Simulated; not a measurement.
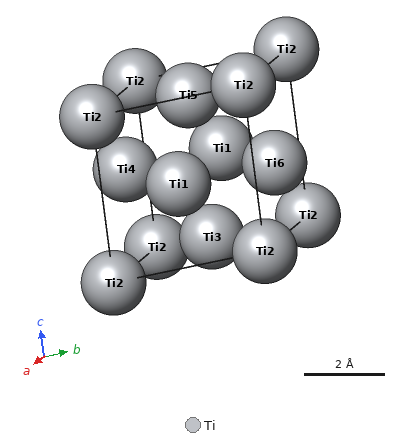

Figure 1. The input geometry (spheres-only view of the cell of the calculation, seen slightly off an axis; atoms are numbered from 1 in the order of the input). An atom can appear more than once, as a periodic image.

# Ti: single-point calculation

The run: single-point calculation of Ti (6 atoms in the cell). Method and program: DFT LDA, scalar-relativistic, plane waves, PAW, PAW set soft_1, no spin polarisation.

The structure derives from a Materials Project entry. Figures and captions count atoms from 1; the log counts them from 0 in places.

The program's output
```
Warning: [file] the record states the generating functional pbe (its physics header spells it `PBE`), which answers neither for hamiltonian.xc's functional nor for the lda family's — results may be inconsistent (PPs are generated against a specific XC)
Engine: dft, aarch64-unknown-linux-gnu
Pseudopotentials: kind: paw
Pseudopotential: Ti, paw, valence charge 12, recommended cutoff 420 eV (normal), [file]
Functional definition: SPW92
  exchange = slater_x
  correlation = pw_c
Crystal: 6 atoms, lattice volume = 95.068 Å³
Basis set: ecut = 520 eV, 2573 PW (Γ)
Bands: 44, of which v1, the nominal top of the filled ones, is band 36 counted from 1 (35 counted from 0)
Symmetry: 8 space group operations
Space group: P-3m1 (ITA 164), of the structure as read, at distance tolerance 4.6e-5 Å
k-points: 282 of 1000
Non-local potential: Ti, projectors of the file, l = 0: 3, l = 1: 2, l = 2: 3, l = 3: 1
PAW form: soft (Blöchl's): semilocal exchange-correlation on the pseudo side does not see the compensation charge
PAW frozen core: Ti, regenerated for the run's functional, and the local potential with it (the file was generated under x = pbe(κ = 0.804, μ = 0.2195149727645171), c = pbe(β = 0.06672455060314922))
PAW one-centre angular grid: Ti, 590 points (default); XC on 64 Gauss nodes
Initial density: superposition of atomic densities (chi_scale 0.1, normalization cell)
Initial wavefunctions: pseudopotential atomic-orbital guess
Functional: x = slater, c = lda
SCF iter   1: F=—  HF=-14703.326727 eV  |F-HF|=—  |Δ(HF+E_count)|=         —  Δρ=6.38e-2  dr2=4.32e0  ethr=3.10e-3  ⟨swp⟩=5.9  Hψ=42530  notcnv=0
preconditioner: auto → Kerker (q_TF=auto, 2.605 Å⁻¹)  [metal: Δε(μ)=0.001 eV  Ē_g=2.838 eV  σ=0.150 eV  W_gap=0.01  n_scr=24 (ndim 8)  ℏωp=18.7 eV  f_vac=0.000  D(μ)=4.19/eV (n_scr^D=46)]
SCF iter   2: F=—  HF=-14702.245610 eV  |F-HF|=—  |Δ(HF+E_count)|=    1.08e0  Δρ=2.77e-2  dr2=8.42e-1  ethr=3.10e-3  ⟨swp⟩=3.0  Hψ=21413  notcnv=0  defer=296
SCF iter   3: F=—  HF=-14701.995153 eV  |F-HF|=—  |Δ(HF+E_count)|=   2.50e-1  Δρ=6.21e-3  dr2=3.95e-2  ethr=1.17e-3  ⟨swp⟩=2.1  Hψ=17214  notcnv=0  defer=296
SCF iter   4: F=—  HF=-14701.993680 eV  |F-HF|=—  |Δ(HF+E_count)|=   1.47e-3  Δρ=2.29e-3  dr2=7.21e-3  ethr=5.48e-5  ⟨swp⟩=2.1  Hψ=17040  notcnv=0  defer=296
SCF iter   5: F=—  HF=-14701.993090 eV  |F-HF|=—  |Δ(HF+E_count)|=   5.90e-4  Δρ=6.70e-4  dr2=6.06e-4  ethr=1.00e-5  ⟨swp⟩=1.7  Hψ=12645  notcnv=0  defer=294
SCF iter   6: F=—  HF=-14701.993039 eV  |F-HF|=—  |Δ(HF+E_count)|=   5.15e-5  Δρ=1.65e-4  dr2=4.80e-5  ethr=8.42e-7  ⟨swp⟩=2.0  Hψ=15023  notcnv=0  defer=294
SCF iter   7: F=—  HF=-14701.993017 eV  |F-HF|=—  |Δ(HF+E_count)|=   2.13e-5  Δρ=2.62e-5  dr2=9.76e-7  ethr=6.67e-8  ⟨swp⟩=2.0  Hψ=13971  notcnv=0  defer=293
SCF iter   8: F=-14701.993017 eV  HF=-14701.993017 eV  |F-HF|=5.05e-8  |Δ(HF+E_count)|=   9.75e-8  Δρ=6.19e-6  dr2=6.00e-8  ethr=1.39e-10  ⟨swp⟩=12.1  Hψ=77686  notcnv=0
SCF 1 converged in 8 iterations: F = -14701.993017 eV  dr2 = 6.00e-8
  greatest PAW one-centre occupation: 0.998 electrons in one spin orbital (limit 2), on the Ti atom at site 1 (counted from 0), in its partial waves of l = 0
```

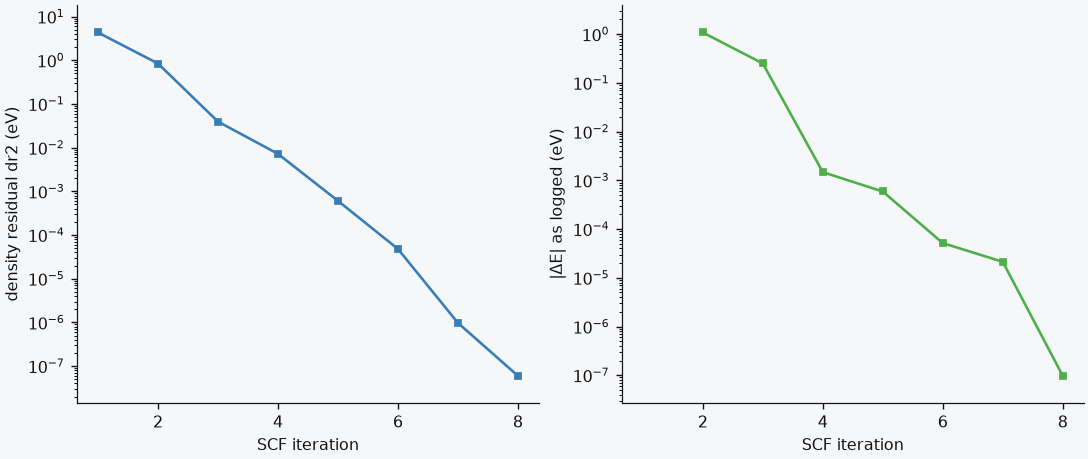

Figure 2. Convergence of the self-consistent field: density residual dr2 and size of the energy change against the SCF iteration. The residual falls at every step.

```
SCF converged after 8 iterations
Free energy (F): -14701.993017 eV
Harris-Foulkes:  -14701.993017 eV  (|F-HF|=5.05e-8)
Internal energy: -14701.927362 eV  (E = F + TS)
E sigma→0 (E₀):  -14701.960189 eV
Entropy (-TS):   -0.065656 eV (-10.943 meV/atom)
Fermi energy:    14.322032 eV
--- Per-component energies (eV) ---
  E_band       = -846.871263
  E_kinetic    = 1699.663132
  E_local      = -4979.476200  (includes V_loc(G=0)·N_el)
  E_nonlocal   = 392.071839
  E_hartree    = 1985.238567
  E_xc         = -694.383056
  E_vxc        = -874.983573  (∫ρ·V_xc dr)
  E_paw        = -5966.275452  (= ΣΔE_a)
  E_vpaw       = -1054.619085  (= ΣTr[D̂ρ^β])
  E_aug_tail   = -0.000165  (compensation charges beyond the density's cutoff)
  E_ewald      = -7140.721730
  E_core_change = 1.955704  (= ΣΔE_core)
  E_smearing   = -0.065656  (= −TS)
  E_closure    = 0.000000  (closes the sum)
  Σ components = -14701.993017   (vs F -14701.993017, Δ=0.00e0)
--- Forces (eV/Å), atoms counted from 1 ---
  atom   1  Ti     0.00000000    -0.00000000    -0.00000000
  atom   2  Ti     0.00000000     0.00000000    -0.00000000
  atom   3  Ti    -0.00000000    -0.00021653     0.26576665
  atom   4  Ti    -0.00000000    -0.00021653     0.26576665
  atom   5  Ti     0.00000000     0.00021653    -0.26576665
  atom   6  Ti     0.00000000     0.00021653    -0.26576665
  max |Σ_I F_I| component: 5.55e-17 eV/Å
--- Stress (GPa, compression-positive) ---
       -0.189476      -0.000000       0.000000
       -0.000000      -0.207996       0.000564
        0.000000       0.000564       0.409650
  P = ⅓ Tr σ = 0.0041 GPa (0.041 kbar)
--- Band table (eV; the first three rows and the last of 282) ---
  k-point 0: bands = ["-41.7713", "-41.6624", "-41.5158", "-41.3930", "-41.3124", "-41.3016", "-18.6061", "-18.5405", "-18.4400", "-18.4399", "-18.3980", "-18.3979", "-18.3787", "-18.2959", "-18.2631", "-18.0832", "-18.0299", "-17.9831", "-17.8076", "-17.7452", "-17.6573", "-17.6207", "-17.6206", "-17.5831", "8.1881", "11.6493", "12.1702", "12.1978", "12.4847", "13.0307", "13.5530", "13.6450", "13.6451", "13.7436", "13.7436", "13.7476", "14.2893", "14.5636", "15.0840", "15.1746", "15.5468", "15.5843", "15.6248", "15.6248"]
  k-point 1: bands = ["-41.7680", "-41.6643", "-41.5141", "-41.3987", "-41.3103", "-41.3013", "-18.5941", "-18.5275", "-18.4697", "-18.4598", "-18.4032", "-18.3668", "-18.3617", "-18.2727", "-18.2483", "-18.0821", "-18.0451", "-17.9950", "-17.7987", "-17.7620", "-17.6716", "-17.6273", "-17.6220", "-17.5866", "8.2804", "11.6877", "12.1101", "12.2534", "12.5109", "13.0460", "13.4172", "13.4336", "13.5580", "13.7684", "13.7733", "13.8024", "14.4120", "14.5857", "15.1425", "15.1516", "15.5417", "15.5715", "15.5752", "15.6294"]
  k-point 2: bands = ["-41.7584", "-41.6700", "-41.5091", "-41.4134", "-41.3058", "-41.3004", "-18.5629", "-18.5043", "-18.4871", "-18.4786", "-18.4449", "-18.3162", "-18.3090", "-18.2355", "-18.2065", "-18.0901", "-18.0688", "-18.0293", "-17.8113", "-17.7790", "-17.7127", "-17.6443", "-17.6256", "-17.5962", "8.5517", "11.7083", "12.0160", "12.4119", "12.5887", "13.0852", "13.1106", "13.1338", "13.4197", "13.6465", "13.7454", "13.9136", "14.6590", "14.6831", "15.0472", "15.3027", "15.4757", "15.5328", "15.5397", "15.6560"]
  k-point 281: bands = ["-41.7231", "-41.6782", "-41.4537", "-41.4090", "-41.3692", "-41.3271", "-18.6542", "-18.5343", "-18.4872", "-18.4505", "-18.4011", "-18.2842", "-18.2165", "-18.1442", "-18.1175", "-18.0578", "-18.0352", "-18.0054", "-17.8601", "-17.8445", "-17.8142", "-17.7909", "-17.6219", "-17.5931", "10.9578", "11.3471", "11.6708", "11.9109", "12.0072", "12.8552", "13.0371", "13.3039", "13.7449", "13.8531", "13.9162", "14.1422", "14.3524", "14.5060", "14.5611", "14.7308", "15.0687", "15.5035", "15.5397", "15.6197"]
```

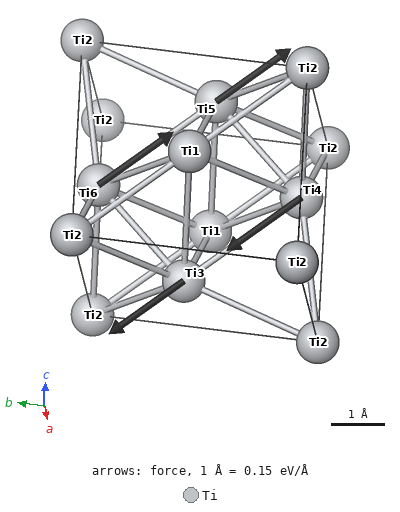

Figure 3. Forces on the atoms as black arrows (ball-and-stick view of the cell of the calculation, seen at an oblique angle; atoms are numbered from 1 in the order of the input). The largest act on Ti3, Ti4, Ti5, Ti6 (0.27 eV/Å). The geometry is not a stationary point of this energy.

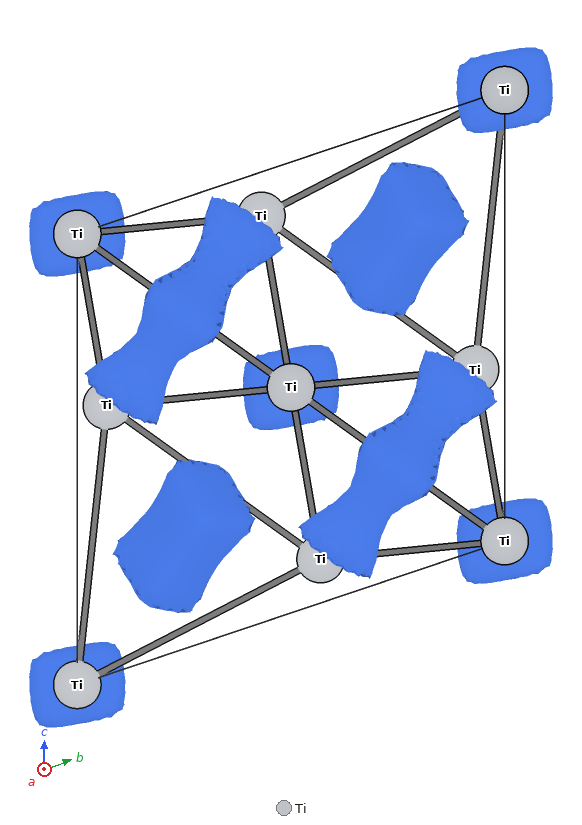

Figure 4. Isosurface of the electron localisation function at 0.5 (blue), seen along the a axis. Core shells and regions of very low density are left out. Sticks mark near contacts. The outline is the calculation cell. Profiles from the grid: Ti–Ti (2.57 Å): the ELF is about 0.10 at the midpoint (no localised pair between them). Ti–Ti (2.77 Å): the ELF is about 0.20 at the midpoint; no localised pair between them. In a PAW calculation such maps are meaningful between the atoms, not at the nuclei.

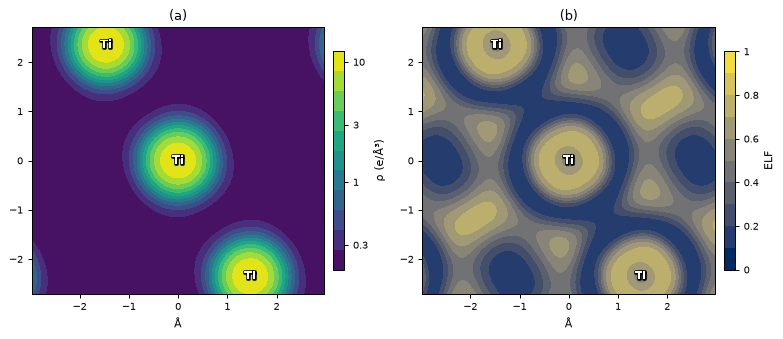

Figure 5. (a) valence charge density (pseudo); (b) electron localisation function on the (111) plane of the calculation cell. The section cuts through Ti sites. Ti–Ti (2.77 Å): ρ at the midpoint is about 0.21 e/Å³; the ELF is about 0.15 at the midpoint (no shared electron pair). Away from the nuclei the density in this plane falls to 0.19 e/Å³ at its lowest.  The strong features right at Ti lie inside the PAW spheres (semicore, d or f shells) and say nothing about bonding.

This output came from the following input.

Input file
```yaml
crystal:
  lattice:
    - [-4.4510581761, 0.0, 0.0]
    - [-2.225529088, 3.8547294542, 2.7704392764]
    - [-2.225529088, 3.8547294542, -2.7704392764]
  atoms:
    - { symbol: Ti, position: [0.0, 0.5, 0.5] }
    - { symbol: Ti, position: [0.0, 0.0, 0.0] }
    - { symbol: Ti, position: [0.6666666667, 0.5692561433, 0.0974105233] }
    - { symbol: Ti, position: [0.6666666667, 0.0692561433, 0.5974105233] }
    - { symbol: Ti, position: [0.3333333333, 0.4307438567, 0.9025894767] }
    - { symbol: Ti, position: [0.3333333333, 0.9307438567, 0.4025894767] }
basis:
  ecutwfc: 520.0
kpoints:
  mp_grid: { grid: [10, 10, 10] }
hamiltonian:
  xc: lda
  pseudopotentials: { kind: paw, paw: { folder: soft_1 } }
scf:
  occupations: { method: gaussian, width: 0.15 }
output:
  forces: true
  stress: true
  eigenvalues: true
  write_density: true
  write_potential: true
  elf: true
  volumetric_format: npy
```

Launch command:
```bash
dft run input.yaml --threads 4 --pin off --max-ram 8192MiB --backend cpu --events-out ev --progress --plain --runs-dir out
```

Summary

- outcome: converged
- space group (tolerance 0.01 Å): P-3m1 (164)
- electrons treated: 72
- free energy: −14701.9930 eV
- Fermi energy: 14.322 eV
- gap on the k-point mesh: none (metallic)
- pressure: 0.00 GPa
- largest force (length of the vector): 0.266 eV/Å
- hardware: 4 threads of Arm Neoverse N1, 98 GiB of memory available, shared host
- wall time: 61 s (CPU time 4 min)
- peak memory: 1.2 GiB

Notes

The program warns: the PAW datasets were made with another functional.
